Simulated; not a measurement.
Single-point calculation of CuSe (part 1 of 2)

The run: single-point calculation of CuSe (12 atoms in the cell). Method and program: DFT r2SCAN, scalar-relativistic, plane waves, PAW, spin-polarised.

The structure derives from an entry of the Crystallography Open Database.

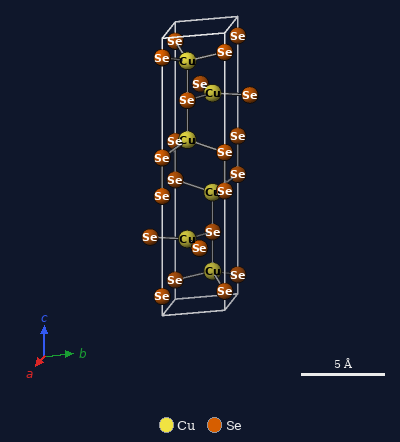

Figure 1. The input geometry (ball-and-stick view of the cell of the calculation, seen slightly off an axis; bonded neighbours outside the cell are drawn too). Near neighbours in the crystal (not all of them lie inside the picture): Cu has 4 Se at 2.40 to 2.47 Å; Cu has 3 Se at 2.30 Å; Se has 3 Cu at 2.40 Å and 1 Se at 2.40 Å; Se has 5 Cu at 2.30 to 2.47 Å.

The input:
```yaml
crystal:
  lattice:
    - [3.9850502222, 0.0, 0.0]
    - [-1.9925251111, 3.4511547278, 0.0]
    - [0.0, 0.0, 17.3539620322]
  atoms:
    - { symbol: Cu, position: [0.3333333333, 0.6666666667, 0.1077351411], spin: 1.0 }
    - { symbol: Cu, position: [0.6666666667, 0.3333333333, 0.6077351411], spin: -1.0 }
    - { symbol: Cu, position: [0.3333333333, 0.6666666667, 0.3922648589], spin: 1.0 }
    - { symbol: Cu, position: [0.6666666667, 0.3333333333, 0.8922648589], spin: -1.0 }
    - { symbol: Cu, position: [0.3333333333, 0.6666666667, 0.75], spin: -1.0 }
    - { symbol: Cu, position: [0.6666666667, 0.3333333333, 0.25], spin: 1.0 }
    - { symbol: Se, position: [0.0, 0.0, 0.0692193197] }
    - { symbol: Se, position: [0.0, 0.0, 0.5692193197] }
    - { symbol: Se, position: [0.0, 0.0, 0.4307806803] }
    - { symbol: Se, position: [0.0, 0.0, 0.9307806803] }
    - { symbol: Se, position: [0.3333333333, 0.6666666667, 0.25] }
    - { symbol: Se, position: [0.6666666667, 0.3333333333, 0.75] }
basis:
  ecutwfc: 500
  ecutrho_ratio: 4
kpoints:
  mp_grid: { grid: [8, 8, 2] }
hamiltonian:
  xc: r2scan
scf:
  occupations: { method: gaussian, width: 0.05 }
  lower_state_search: "off"
output:
  forces: true
  stress: true
  eigenvalues: true
  populations: true
magnetization:
  spin_polarized: true
```

Run as:
```bash
dft run input.yaml --threads 8 --pin off --max-ram 22528MiB --backend cpu --events-out ev --progress --plain --runs-dir out
```

Log:
```
Engine: dft, aarch64-unknown-linux-gnu
Pseudopotentials: kind: paw
Pseudopotential: Cu, paw, valence charge 19, recommended cutoff 500 eV (meta_gga), Cu.paw
Pseudopotential: Se, paw, valence charge 16, recommended cutoff 500 eV (meta_gga), Se.paw
Functional definition: r2SCAN
  parameter k0 = 0.174
  parameter k1 = 0.065
  parameter a1 = 4.9479
  exchange = r2scan_x(k0 = k0, k1 = k1, a1 = a1)
  correlation = r2scan_c
Crystal: 12 atoms, lattice volume = 238.669 Å³
Basis set: ecut = 500 eV, 6069 PW (Γ), exchange–correlation on 120×120×512 points (64 copies of the dense FFT grid, shifted against one another)
Bands: 130, of which v1, the nominal top of the filled ones, is band 105 counted from 1 (104 counted from 0)
Symmetry: 12 space group operations
Space group: P-6m2 (ITA 187), of the structure as read, at distance tolerance 6.2e-5 Å
Magnetic group: BNS 194.267 (UNI 1497), of the structure as read, at distance tolerance 6.2e-5 Å
k-points: 20 of 128 (time reversal used)
Non-local potential: Cu, projectors of the file, l = 0: 3, l = 1: 2, l = 2: 3, l = 3: 1
Non-local potential: Se, projectors of the file, l = 0: 2, l = 1: 2, l = 2: 3, l = 3: 1
PAW form: soft (Blöchl's): semilocal exchange-correlation on the pseudo side does not see the compensation charge
PAW frozen core: Cu, regenerated for the run's functional (the file was generated under x = pbe(κ = 0.804, μ = 0.2195149727645171), c = pbe(β = 0.06672455060314922))
PAW frozen core: Se, regenerated for the run's functional (the file was generated under x = pbe(κ = 0.804, μ = 0.2195149727645171), c = pbe(β = 0.06672455060314922))
PAW one-centre angular grid: Cu, 590 points (default); XC on 160 Gauss nodes
PAW one-centre angular grid: Se, 590 points (default); XC on 160 Gauss nodes
Initial density: superposition of atomic densities (chi_scale 0.1, normalization cell)
Starting moments: Σ|m| = 6 μB on 6 of 12 sites
Starting magnetic order: antiferromagnet; an inversion exchanges its spin sublattices: spin-degenerate at every k-point
Initial wavefunctions: pseudopotential atomic-orbital guess
Functional: x = r2scan, c = r2scan; τ floored in thin density (d = 2e-4 eV/Å³)
SCF iter   1: F=-72640.399379 eV  HF=-72660.183907 eV  |F-HF|=1.98e1  |Δ(HF+E_count)|=         —  Δρ=7.14e-2 (↑7.14e-2 ↓7.14e-2)  dr2=2.36e1  dr2_τ=8.19e-2  dr2_m=4.41e0  M=-0.000 μB ∫|m|=2.690 μB  β_m=0.30  ethr=3.10e-3  ⟨swp⟩=5.3  Hψ=17596  notcnv=0  defer=86
preconditioner: auto → Kerker (q_TF=auto, 2.671 Å⁻¹)  [metal: Δε(μ)=0.014 eV  Ē_g=9.892 eV  σ=0.050 eV  W_gap=0.16  n_scr=80 (ndim 8)  ℏωp=24.3 eV  f_vac=0.075  D(μ)=4.34/eV (n_scr^D=10)]
spin=Collinear: Kerker preconditioning applied to the charge; magnetization (m = ρ↑ − ρ↓) channel mixes plain (no charge-response kernel on spin).
SCF iter   2: F=-72657.113395 eV  HF=-72658.156094 eV  |F-HF|=1.04e0  |Δ(HF+E_count)|=    2.03e0  Δρ=4.90e-2 (↑4.90e-2 ↓4.90e-2)  dr2=1.63e0  dr2_τ=5.67e-2  dr2_m=4.79e0  M=-0.000 μB ∫|m|=1.546 μB  β_m=0.30  ethr=3.10e-3  ⟨swp⟩=2.2  Hψ=9965  notcnv=0  defer=744  κ⁻¹=1.0e0(r=1)
SCF iter   3: F=-72657.397448 eV  HF=-72658.031349 eV  |F-HF|=6.34e-1  |Δ(HF+E_count)|=   1.25e-1  Δρ=3.73e-2 (↑3.73e-2 ↓3.73e-2)  dr2=1.64e0  dr2_τ=1.86e-2  dr2_m=2.71e0  M=0.000 μB ∫|m|=1.375 μB  β_m=0.30  ethr=7.75e-4  ⟨swp⟩=2.0  Hψ=7844  notcnv=0  defer=746  κ⁻¹=2.4e-2(r=2)
SCF iter   4: F=-72658.023447 eV  HF=-72658.029741 eV  |F-HF|=6.29e-3  |Δ(HF+E_count)|=   1.61e-3  Δρ=2.97e-2 (↑2.97e-2 ↓2.97e-2)  dr2=5.45e-1  dr2_τ=1.26e-2  dr2_m=1.80e0  M=-0.000 μB ∫|m|=1.065 μB  β_m=0.30  ethr=7.75e-4  ⟨swp⟩=2.0  Hψ=5040  notcnv=0  defer=746  κ⁻¹=8.5e-3(r=3)
SCF iter   5: F=-72658.275371 eV  HF=-72658.112029 eV  |F-HF|=1.63e-1  |Δ(HF+E_count)|=   8.23e-2  Δρ=2.39e-2 (↑2.39e-2 ↓2.39e-2)  dr2=1.45e-1  dr2_τ=7.86e-3  dr2_m=1.20e0  M=0.000 μB ∫|m|=0.813 μB  β_m=0.30  ethr=2.60e-4  ⟨swp⟩=2.2  Hψ=8074  notcnv=0  defer=750  κ⁻¹=2.8e-4(r=4)
SCF iter   6: F=-72658.246569 eV  HF=-72658.260487 eV  |F-HF|=1.39e-2  |Δ(HF+E_count)|=   1.48e-1  Δρ=1.90e-2 (↑1.90e-2 ↓1.90e-2)  dr2=1.98e-1  dr2_τ=4.57e-3  dr2_m=7.31e-1  M=0.000 μB ∫|m|=0.663 μB  β_m=0.30  ethr=6.92e-5  ⟨swp⟩=2.0  Hψ=5988  notcnv=0  defer=750
Mixer restart at iter 6: flushing history
spin-set hold released at iteration 6 (site moments contracting): the magnetisation degrees of freedom join the quasi-Newton model from the next iteration; the mixer history was flushed
SCF iter   7: F=-72658.324411 eV  HF=-72658.302548 eV  |F-HF|=2.19e-2  |Δ(HF+E_count)|=   4.21e-2  Δρ=1.42e-2 (↑1.42e-2 ↓1.42e-2)  dr2=5.90e-2  dr2_τ=2.77e-3  dr2_m=4.29e-1  M=0.000 μB ∫|m|=0.563 μB  β_m=0.30  ethr=6.92e-5  ⟨swp⟩=2.0  Hψ=6078  notcnv=0  defer=750  κ⁻¹=1.0e0(r=1)
SCF iter   8: F=-72658.353106 eV  HF=-72658.355249 eV  |F-HF|=2.14e-3  |Δ(HF+E_count)|=   5.27e-2  Δρ=4.71e-3 (↑4.71e-3 ↓4.71e-3)  dr2=1.41e-2  dr2_τ=3.59e-4  dr2_m=4.61e-2  M=0.000 μB ∫|m|=0.280 μB  β_m=0.30  ethr=2.81e-5  ⟨swp⟩=2.0  Hψ=7854  notcnv=0  defer=750  κ⁻¹=7.3e-2(r=2)
SCF iter   9: F=-72658.363780 eV  HF=-72658.360096 eV  |F-HF|=3.68e-3  |Δ(HF+E_count)|=   4.85e-3  Δρ=1.17e-3 (↑1.17e-3 ↓1.17e-3)  dr2=5.66e-3  dr2_τ=1.33e-5  dr2_m=8.05e-4  M=0.000 μB ∫|m|=0.128 μB  β_m=0.30  ethr=6.72e-6  ⟨swp⟩=2.0  Hψ=8410  notcnv=0  defer=750  κ⁻¹=5.3e-3(r=3)
SCF iter  10: F=-72658.365849 eV  HF=-72658.363720 eV  |F-HF|=2.13e-3  |Δ(HF+E_count)|=   3.62e-3  Δρ=9.78e-4 (↑9.78e-4 ↓9.78e-4)  dr2=4.11e-3  dr2_τ=9.61e-6  dr2_m=3.88e-4  M=0.000 μB ∫|m|=0.093 μB  β_m=0.30  ethr=2.69e-6  ⟨swp⟩=2.0  Hψ=5684  notcnv=0  defer=750  κ⁻¹=9.2e-4(r=4)
SCF iter  11: F=-72658.366498 eV  HF=-72658.367963 eV  |F-HF|=1.46e-3  |Δ(HF+E_count)|=   4.24e-3  Δρ=4.91e-4 (↑4.91e-4 ↓4.91e-4)  dr2=1.84e-3  dr2_τ=3.03e-6  dr2_m=8.81e-5  M=0.000 μB ∫|m|=0.019 μB  β_m=0.30  ethr=1.96e-6  ⟨swp⟩=2.0  Hψ=8960  notcnv=0  defer=750  κ⁻¹=8.6e-5(r=5)
SCF iter  12: F=-72658.366860 eV  HF=-72658.367288 eV  |F-HF|=4.28e-4  |Δ(HF+E_count)|=   6.75e-4  Δρ=2.70e-4 (↑2.70e-4 ↓2.70e-4)  dr2=7.53e-4  dr2_τ=1.23e-6  dr2_m=1.31e-5  M=-0.000 μB ∫|m|=0.011 μB  β_m=0.30  ethr=8.75e-7  ⟨swp⟩=1.0  Hψ=4610  notcnv=0  defer=750  κ⁻¹=4.4e-5(r=6)
SCF iter  13: F=-72658.366965 eV  HF=-72658.367748 eV  |F-HF|=7.83e-4  |Δ(HF+E_count)|=   4.60e-4  Δρ=4.97e-4 (↑4.97e-4 ↓4.97e-4)  dr2=1.57e-3  dr2_τ=2.02e-6  dr2_m=5.04e-6  M=-0.000 μB ∫|m|=0.005 μB  β_m=0.30  ethr=3.59e-7  ⟨swp⟩=2.0  Hψ=8848  notcnv=0  defer=750  κ⁻¹=8.1e-7(r=7)
SCF iter  14: F=-72658.367269 eV  HF=-72658.367609 eV  |F-HF|=3.41e-4  |Δ(HF+E_count)|=   1.39e-4  Δρ=3.04e-4 (↑3.04e-4 ↓3.04e-4)  dr2=6.09e-4  dr2_τ=8.43e-7  dr2_m=1.10e-5  M=0.000 μB ∫|m|=0.005 μB  β_m=0.30  ethr=3.59e-7  ⟨swp⟩=1.1  Hψ=4614  notcnv=0  defer=750  κ⁻¹=7.5e-7(r=8)
SCF iter  15: F=-72658.367423 eV  HF=-72658.367446 eV  |F-HF|=2.28e-5  |Δ(HF+E_count)|=   1.63e-4  Δρ=2.08e-4 (↑2.08e-4 ↓2.07e-4)  dr2=2.11e-4  dr2_τ=3.78e-7  dr2_m=9.12e-6  M=0.000 μB ∫|m|=0.010 μB  β_m=0.30  ethr=2.90e-7  ⟨swp⟩=2.0  Hψ=6390  notcnv=0  defer=750  κ⁻¹=7.4e-7(r=8)
SCF iter  16: F=-72658.367481 eV  HF=-72658.367485 eV  |F-HF|=3.89e-6  |Δ(HF+E_count)|=   3.87e-5  Δρ=7.26e-5 (↑7.14e-5 ↓7.26e-5)  dr2=2.83e-5  dr2_τ=6.27e-8  dr2_m=5.97e-7  M=0.000 μB ∫|m|=0.004 μB  β_m=0.30  ethr=1.01e-7  ⟨swp⟩=1.5  Hψ=4874  notcnv=0  defer=750  κ⁻¹=2.0e-6(r=8)
SCF iter  17: F=-72658.367793 eV  HF=-72658.367800 eV  |F-HF|=7.34e-6  |Δ(HF+E_count)|=   3.15e-4  Δρ=5.46e-5 (↑5.46e-5 ↓5.46e-5)  dr2=1.79e-5  dr2_τ=2.96e-8  dr2_m=2.62e-7  M=0.000 μB ∫|m|=0.002 μB  β_m=0.30  ethr=1.35e-8  ⟨swp⟩=1.1  Hψ=4458  notcnv=0  defer=750  κ⁻¹=9.1e-6(r=8)
SCF iter  18: F=-72658.367797 eV  HF=-72658.367798 eV  |F-HF|=1.12e-6  |Δ(HF+E_count)|=   2.15e-6  Δρ=2.50e-5 (↑2.50e-5 ↓2.49e-5)  dr2=3.41e-6  dr2_τ=5.44e-9  dr2_m=1.89e-7  M=0.000 μB ∫|m|=0.001 μB  β_m=0.30  ethr=8.51e-9  ⟨swp⟩=1.1  Hψ=4452  notcnv=0  defer=750  κ⁻¹=2.3e-5(r=8)
SCF iter  19: F=-72658.367798 eV  HF=-72658.367798 eV  |F-HF|=3.60e-7  |Δ(HF+E_count)|=   3.60e-7  Δρ=1.05e-5 (↑1.05e-5 ↓1.05e-5)  dr2=6.59e-7  dr2_τ=9.72e-10  dr2_m=1.93e-8  M=-0.000 μB ∫|m|=0.001 μB  β_m=0.30  ethr=1.62e-9  ⟨swp⟩=2.0  Hψ=6462  notcnv=0  defer=750  κ⁻¹=3.5e-6(r=8)
SCF iter  20: F=-72658.367798 eV  HF=-72658.367798 eV  |F-HF|=7.00e-8  |Δ(HF+E_count)|=   1.89e-7  Δρ=3.83e-6 (↑3.83e-6 ↓3.82e-6)  dr2=4.55e-8  dr2_τ=2.21e-10  dr2_m=8.78e-9  M=-0.000 μB ∫|m|=0.000 μB  β_m=0.30  ethr=4.76e-11  ⟨swp⟩=9.2  Hψ=26767  notcnv=0  κ⁻¹=3.7e-6(r=8)
iter 21 did not close the SCF: its close was put off for a magnetic moment that had not settled (scf_convergence_deferred on its scf_iter line)
SCF iter  21: F=-72658.367798 eV  HF=-72658.367798 eV  |F-HF|=5.29e-8  |Δ(HF+E_count)|=   3.27e-8  Δρ=3.27e-6 (↑3.26e-6 ↓3.27e-6)  dr2=3.04e-8  dr2_τ=1.34e-10  dr2_m=7.24e-9  M=-0.000 μB ∫|m|=0.000 μB  β_m=0.30  ethr=2.17e-11  ⟨swp⟩=3.1  Hψ=13705  notcnv=0  κ⁻¹=7.2e-7(r=8)
iter 22 did not close the SCF: its close was put off for a magnetic moment that had not settled (scf_convergence_deferred on its scf_iter line)
SCF iter  22: F=-72658.367798 eV  HF=-72658.367798 eV  |F-HF|=1.49e-8  |Δ(HF+E_count)|=   7.08e-8  Δρ=1.59e-6 (↑1.59e-6 ↓1.58e-6)  dr2=1.98e-8  dr2_τ=3.60e-11  dr2_m=3.60e-10  M=-0.000 μB ∫|m|=0.000 μB  β_m=0.30  ethr=1.45e-11  ⟨swp⟩=1.3  Hψ=13984  notcnv=0  κ⁻¹=7.0e-7(r=8)
iter 23 did not close the SCF: its close was put off for a magnetic moment that had not settled (scf_convergence_deferred on its scf_iter line)
SCF iter  23: F=-72658.367798 eV  HF=-72658.367798 eV  |F-HF|=4.07e-9  |Δ(HF+E_count)|=   1.19e-9  Δρ=1.86e-6 (↑1.86e-6 ↓1.85e-6)  dr2=1.97e-8  dr2_τ=2.84e-11  dr2_m=3.08e-10  M=-0.000 μB ∫|m|=0.000 μB  β_m=0.30  ethr=9.43e-12  ⟨swp⟩=1.9  Hψ=13045  notcnv=0  κ⁻¹=1.1e-5(r=8)
SCF iter  24: F=-72658.367798 eV  HF=-72658.367798 eV  |F-HF|=2.05e-9  |Δ(HF+E_count)|=   2.47e-9  Δρ=6.62e-7 (↑6.62e-7 ↓6.59e-7)  dr2=3.33e-9  dr2_τ=4.21e-12  dr2_m=1.58e-10  M=-0.000 μB ∫|m|=0.000 μB  ethr=9.39e-12  ⟨swp⟩=1.5  Hψ=12745  notcnv=0
WARN: the starting moments were not kept: the SCF closed with an absolute magnetisation of 5.4e-5 μB, where they sum to 6 μB in size (6 sites). That is at most 0.1 of that sum. Measured as dr2_m measures the in/out step, that magnetisation stands 1.1e-10 eV from none, at or under the dr2_threshold of 1.0e-7 eV: it is no larger than a step whose dr2_m would equal this threshold. The system may hold no moment; this SCF shows only that its start led to no more than that. To try another start: raise the starting moments (crystal.atoms[].spin, magnetization.per_species, magnetization.initial_magnetization, or on a non-collinear deck that types none of these the spinor_matrix: blocks that start its atoms; where the total moment is fixed, keep their sum and leave initial_magnetization as it is; typed ones take the place of any that the run laid by itself, positive ones on a crystal's lanthanoids without a Hubbard term where scf.initial_density.shell_occupations: [] is typed) or, if the notice of its spin-set hold's release reads "site moments contracting" or "site moments show no strong build", lengthen the hold (scf.mixing.spin_hold: { on: { confirm: 4 } }). Each may lead to a state that holds a moment. A second SCF, from the converged charge density, with the starting moments and any scf.initial_density.shell_occupations laid on it anew, would have followed, and was not run: the deck does not ask for one (magnetization.retry_lost_moments is false, the default). To let it run, set magnetization.retry_lost_moments: true and run the deck again, where that key's refused combinations let it; where memory then withholds it, that run's warning says so.
SCF 1 converged in 24 iterations: F = -72658.367798 eV  dr2 = 3.33e-9
  greatest PAW one-centre occupation: 1.000 electrons in one spin orbital (limit 2), on the Cu atom at site 2 (counted from 0), in its partial waves of l = 0
```

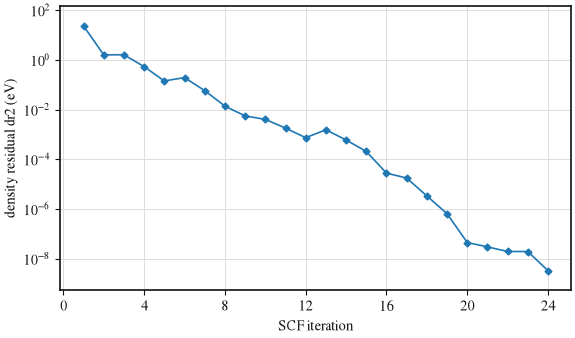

Figure 2. Convergence of the self-consistent field: density residual dr2 against the SCF iteration. The residual comes down, with one marked jump up, by a factor of about 2, at step 13.

```
this state was not tested for a lower state beside it, because the mixer in use, unlike msr1, does not test its closes by its own steps (another_mixer; see scf.mixing.algorithm and scf.lower_state_search)
SCF converged after 24 iterations
Magnetization: -0.0000 μB (105.0000 up, 105.0000 down)
Absolute magnetization: 0.0001 μB (∫|ρ↑−ρ↓|, with the PAW one-centre terms)
Spin contamination: 0.0000 ħ² per cell (⟨S²⟩ above its minimum at these occupations)
Per-site moments (μB) at R_I (Å): [(8.967402499941141e-7, 0.9883058505034117), (-8.999160937184156e-7, 0.9883058505034117), (8.967402498410267e-7, 0.9883058505034117), (-8.999160935259698e-7, 0.988305850503412), (1.7653283966208667e-7, 0.949067550142528), (-1.7567335464607608e-7, 0.949067550142528), (3.482064455363988e-6, 0.9883058505034117), (-3.481648302152964e-6, 0.9883058505034117), (3.4820644555139982e-6, 0.9883058505034117), (-3.4816483021623283e-6, 0.988305850503412), (2.4844289233212553e-6, 0.949067550142528), (-2.48340376284633e-6, 0.949067550142528)]
Free energy (F): -72658.367798 eV
Harris-Foulkes:  -72658.367798 eV  (|F-HF|=2.05e-9)
Internal energy: -72658.364511 eV  (E = F + TS)
E sigma→0 (E₀):  -72658.366155 eV
Entropy (-TS):   -0.003288 eV (-0.274 meV/atom)
Fermi energy:    9.490469 eV
```

Time and hardware: the r2SCAN single point behind this (12 atoms in its input) took 99 s on 8 threads of Arm Neoverse V1, with a peak memory of 2.7 GiB. The host was shared with other jobs. The program was a development build.
